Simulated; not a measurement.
# Magnetic order of YCrO₄ against temperature

YCrO₄ (space group I4₁/amd, No. 141), with a = 7.112 Å and c = 6.251 Å. Exchange couplings were computed with PBE+U (a plane-wave cutoff of 420 eV and 6 × 6 × 6 k-points), with U = 3.5 eV on Cr d, in the ferromagnetic state. A classical Heisenberg model with these couplings (pairs out to 7.1 Å, 432 spins in a periodic cell) was then sampled by Monte Carlo. The order parameter is 1 when all spins follow the pattern of the state that the couplings come from.

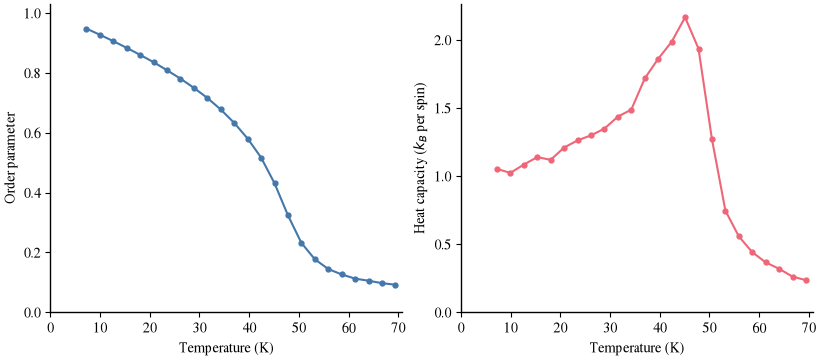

The heat capacity is highest at 45 K, and the order parameter falls through one half at 43 K. Mean-field theory with the same couplings gives 60 K, 34 % more: it leaves out fluctuations, and the small cell moves the peak down by a few per cent too. The heat capacity tends to about 1 k_B per spin at low temperature, as it must for classical spins; real, quantum spins freeze out and it goes to zero. The measured Curie temperature is about 9 K (arXiv:1408.2396); the peak computed here lies 401 % above it.

The run (SCF, exchange couplings and bands, from a saved state, PBE+U, spin-polarised, YCrO4, 12 atoms, k-mesh 6×6×6, cutoff 420 eV) took 11 min on 4 threads of Arm Neoverse V1, shared host. The earlier runs whose files it reads are not counted.
